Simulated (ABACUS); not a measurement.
**Run report: PbS, band-structure run (part 1 of 2)**

System: PbS (Fm-3m, 2 atoms in the cell).
Method: Kohn-Sham DFT of a periodic cell, LDA, GBRV ultrasoft 1.5 LDA, no spin polarisation (ABACUS 3.10.1).

The structure derives from an entry of the Crystallography Open Database. It belongs to a series of runs on one base structure; here: bands on the converged density.

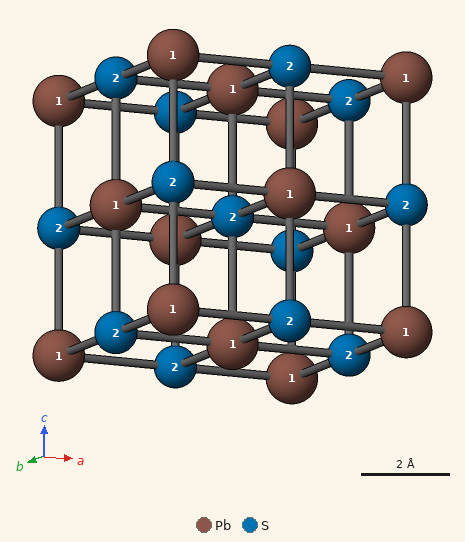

**Figure 1.** The input geometry (ball-and-stick view of the cell 4 times as large as that of the calculation, set on its symmetry axes, seen at an oblique angle; atoms are numbered from 1 in the order of the input). Near neighbours in the crystal (not all of them lie inside the picture): Pb has 6 S at 2.97 Å; S has 6 Pb at 2.97 Å.

### Input
```
INPUT_PARAMETERS
suffix              PbS
calculation         nscf
basis_type          pw
pseudo_dir          ./
symmetry            -1
dft_functional      pz
ecutwfc             40.0
pseudo_rcut         10
nspin               1
nbands              20
ks_solver           dav
smearing_method     fd
smearing_sigma      0.00367493
scf_thr             1e-08
scf_nmax            100
mixing_type         broyden
mixing_beta         0.7
ecutrho             320.0
init_chg            file
pw_diag_thr         1e-07
out_band            1
kpar                4
```

### File STRU
```
ATOMIC_SPECIES
Pb 207.2000 pb_lda_v1.uspp.F.UPF
S 32.0600 s_lda_v1.4.uspp.F.UPF

LATTICE_CONSTANT
1.8897261246

LATTICE_VECTORS
0.0000000000 2.9657500000 2.9657500000
2.9657500000 0.0000000000 2.9657500000
2.9657500000 2.9657500000 0.0000000000

ATOMIC_POSITIONS
Direct

Pb
0.0
1
0.0000000000 0.0000000000 0.0000000000 1 1 1

S
0.0
1
0.5000000000 0.5000000000 0.5000000000 1 1 1
```

### File KPT
```
K_POINTS
12
Line
0.00000000 0.00000000 0.00000000 10 // G
0.50000000 0.00000000 0.50000000 10 // X
0.50000000 0.25000000 0.75000000 10 // W
0.37500000 0.37500000 0.75000000 10 // K
0.00000000 0.00000000 0.00000000 10 // G
0.50000000 0.50000000 0.50000000 10 // L
0.62500000 0.25000000 0.62500000 10 // U
0.50000000 0.25000000 0.75000000 10 // W
0.50000000 0.50000000 0.50000000 10 // L
0.37500000 0.37500000 0.75000000 1 // K
0.62500000 0.25000000 0.62500000 10 // U
0.50000000 0.00000000 0.50000000 1 // X
```

Machine: 4 threads of Intel Xeon (Sapphire Rapids), 16 GiB of memory available, shared host.

Command:
```bash
OMP_NUM_THREADS=1 mpirun -np 4 abacus > log
```

### The program's output
```
ABACUS v3.10.1

               Atomic-orbital Based Ab-initio Computation at UStc

 ------------------------------------------------------------------------------------

 READING GENERAL INFORMATION
                           global_out_dir = OUT.PbS/
                           global_in_card = INPUT
                               pseudo_dir = ./
                              orbital_dir =
                                    DSIZE = 4
                                    GSIZE = 1

 READING UNITCELL INFORMATION
                                    ntype = 2
                  lattice constant (Bohr) = 1.88973
              lattice constant (Angstrom) = 1

 READING ATOM TYPE 1
                               atom label = Pb
                      L=0, number of zeta = 1
                      L=1, number of zeta = 1
                      L=2, number of zeta = 1
             number of atom for this type = 1

 READING ATOM TYPE 2
                               atom label = S
                      L=0, number of zeta = 1
                      L=1, number of zeta = 1
                      L=2, number of zeta = 1
             number of atom for this type = 1

                        TOTAL ATOM NUMBER = 2
DIRECT COORDINATES
    atom                   x                   y                   z     mag                  vx                  vy                  vz
taud_Pb1            0.0000000000        0.0000000000        0.0000000000  0.0000        0.0000000000        0.0000000000        0.0000000000
taud_S1            0.5000000000        0.5000000000        0.5000000000  0.0000        0.0000000000        0.0000000000        0.0000000000

                          Volume (Bohr^3) = 352.071
                             Volume (A^3) = 52.1715

 Lattice vectors: (Cartesian coordinate: in unit of a_0)
                   +0            +2.96575            +2.96575
             +2.96575                  +0            +2.96575
             +2.96575            +2.96575                  +0
 Reciprocal vectors: (Cartesian coordinate: in unit of 2 pi/a_0)
            -0.168591           +0.168591           +0.168591
            +0.168591           -0.168591           +0.168591
            +0.168591           +0.168591           -0.168591
 The esolver type has been set to : ksdft_pw

                PAO radial cut off (Bohr) = 10

 Read in pseudopotential file is pb_lda_v1.uspp.F.UPF
                     pseudopotential type = US
          exchange-correlation functional = PZ
                 nonlocal core correction = 1
                        valence electrons = 14
                                     lmax = 2
                           number of zeta = 3
                     number of projectors = 6
                           L of projector = 0
                           L of projector = 0
                           L of projector = 1
                           L of projector = 1
                           L of projector = 2
                           L of projector = 2
                PAO radial cut off (Bohr) = 10

 Read in pseudopotential file is s_lda_v1.4.uspp.F.UPF
                     pseudopotential type = US
          exchange-correlation functional = PZ
                 nonlocal core correction = 1
                        valence electrons = 6
                                     lmax = 2
                           number of zeta = 2
                     number of projectors = 6
                           L of projector = 0
                           L of projector = 0
                           L of projector = 1
                           L of projector = 1
                           L of projector = 2
                           L of projector = 2
     initial pseudo atomic orbital number = 13

 SETUP THE ELECTRONS NUMBER
            electron number of element Pb = 14
      total electron number of element Pb = 14
             electron number of element S = 6
       total electron number of element S = 6
            AUTOSET number of electrons:  = 20
                           occupied bands = 10
                                   NBANDS = 20
                                   NLOCAL = 18

%%%%%%%%%%%%%%%%%%%%%%%%%%%%%%%%%%%%%%%%%%%%%%%%%%%%%%%%%%%%%%%%%%%%%%%%%%%%%%%%%%%%%%%%%%%%%%%%%%%%%%%%%%
 Warning: the number of valence electrons in pseudopotential > 4 for Pb: [Xe] 4f14 5d10 6s2 6p2
 Pseudopotentials with additional electrons can yield (more) accurate outcomes, but may be less efficient.
 If you're confident that your chosen pseudopotential is appropriate, you can safely ignore this warning.
%%%%%%%%%%%%%%%%%%%%%%%%%%%%%%%%%%%%%%%%%%%%%%%%%%%%%%%%%%%%%%%%%%%%%%%%%%%%%%%%%%%%%%%%%%%%%%%%%%%%%%%%%%

 SETUP THE PLANE WAVE BASIS
 energy cutoff for charge/potential (unit:Ry) = 160
            fft grid for charge/potential = [ 32, 32, 32 ]
                        fft grid division = [ 1, 1, 1 ]
        big fft grid for charge/potential = [ 45, 45, 45 ]
                                     nbxx = 91125
                                     nrxx = 32768

 SETUP PLANE WAVES FOR CHARGE/POTENTIAL
                    number of plane waves = 12039
                         number of sticks = 685

 PARALLEL PW FOR CHARGE/POTENTIAL
     PROC   COLUMNS(POT)             PW
        1            685          12039
 --------------- sum -------------------
        1            685          12039
                            number of |g| = 171
                                  max |g| = 14.4105
                                  min |g| = 0

 energy cutoff for dense charge/potential (unit:Ry) = 320
      fft grid for dense charge/potential = [ 45, 45, 45 ]
                                     nrxx = 91125

 SETUP PLANE WAVES FOR dense CHARGE/POTENTIAL
                    number of plane waves = 34015
                         number of sticks = 1393

 PARALLEL PW FOR dense CHARGE/POTENTIAL
     PROC   COLUMNS(POT)             PW
        1           1393          34015
 --------------- sum -------------------
        1           1393          34015
                            number of |g| = 341
                                  max |g| = 28.8778
                                  min |g| = 0

----------- Double Check Mixing Parameters Begin ------------
mixing_type: broyden
mixing_beta: 0.7
mixing_gg0: 1
mixing_gg0_min: 0.1
mixing_ndim: 8
----------- Double Check Mixing Parameters End ------------

 SETUP K-POINTS
                                    nspin = 1
                                   nkstot = 102
K-POINTS DIRECT COORDINATES
 KPOINTS    DIRECT_X    DIRECT_Y    DIRECT_Z  WEIGHT
       1  0.00000000  0.00000000  0.00000000  1.0000
       2  0.05000000  0.00000000  0.05000000  1.0000
       3  0.10000000  0.00000000  0.10000000  1.0000
       4  0.15000000  0.00000000  0.15000000  1.0000
       5  0.20000000  0.00000000  0.20000000  1.0000
       6  0.25000000  0.00000000  0.25000000  1.0000
       7  0.30000000  0.00000000  0.30000000  1.0000
       8  0.35000000  0.00000000  0.35000000  1.0000
       9  0.40000000  0.00000000  0.40000000  1.0000
      10  0.45000000  0.00000000  0.45000000  1.0000
      11  0.50000000  0.00000000  0.50000000  1.0000
      12  0.50000000  0.02500000  0.52500000  1.0000
      13  0.50000000  0.05000000  0.55000000  1.0000
      14  0.50000000  0.07500000  0.57500000  1.0000
      15  0.50000000  0.10000000  0.60000000  1.0000
      16  0.50000000  0.12500000  0.62500000  1.0000
      17  0.50000000  0.15000000  0.65000000  1.0000
      18  0.50000000  0.17500000  0.67500000  1.0000
      19  0.50000000  0.20000000  0.70000000  1.0000
      20  0.50000000  0.22500000  0.72500000  1.0000
      21  0.50000000  0.25000000  0.75000000  1.0000
      22  0.48750000  0.26250000  0.75000000  1.0000
      23  0.47500000  0.27500000  0.75000000  1.0000
      24  0.46250000  0.28750000  0.75000000  1.0000
      25  0.45000000  0.30000000  0.75000000  1.0000
      26  0.43750000  0.31250000  0.75000000  1.0000
      27  0.42500000  0.32500000  0.75000000  1.0000
      28  0.41250000  0.33750000  0.75000000  1.0000
      29  0.40000000  0.35000000  0.75000000  1.0000
      30  0.38750000  0.36250000  0.75000000  1.0000
[... 72 further k points ...]

           k-point number in this process = 26
       minimum distributed K point number = 25

[... K-POINTS CARTESIAN COORDINATES: 26 rows ...]

[... K-POINTS DIRECT COORDINATES: 26 rows ...]

 SETUP PLANE WAVES FOR WAVE FUNCTIONS
     energy cutoff for wavefunc (unit:Ry) = 40
              fft grid for wave functions = [ 32, 32, 32 ]
                    number of plane waves = 1989
                         number of sticks = 211

 PARALLEL PW FOR WAVE FUNCTIONS
     PROC   COLUMNS(POT)             PW
        1            211           1989
 --------------- sum -------------------
        1            211           1989

 SETUP NONLOCAL PSEUDOPOTENTIALS IN PLANE WAVE BASIS
 Pb non-local projectors:
 projector 1 L=0
 projector 2 L=0
 projector 3 L=1
 projector 4 L=1
 projector 5 L=2
 projector 6 L=2
 S non-local projectors:
 projector 1 L=0
 projector 2 L=0
 projector 3 L=1
 projector 4 L=1
 projector 5 L=2
 projector 6 L=2
      TOTAL NUMBER OF NONLOCAL PROJECTORS = 36

 Init Non-Local PseudoPotential table :
 Init Non-Local-Pseudopotential done.

                                     npwx = 1540

 Make real space PAO into reciprocal space.
       max mesh points in Pseudopotential = 789
     dq(describe PAO in reciprocal space) = 0.01
                                    max q = 763
```
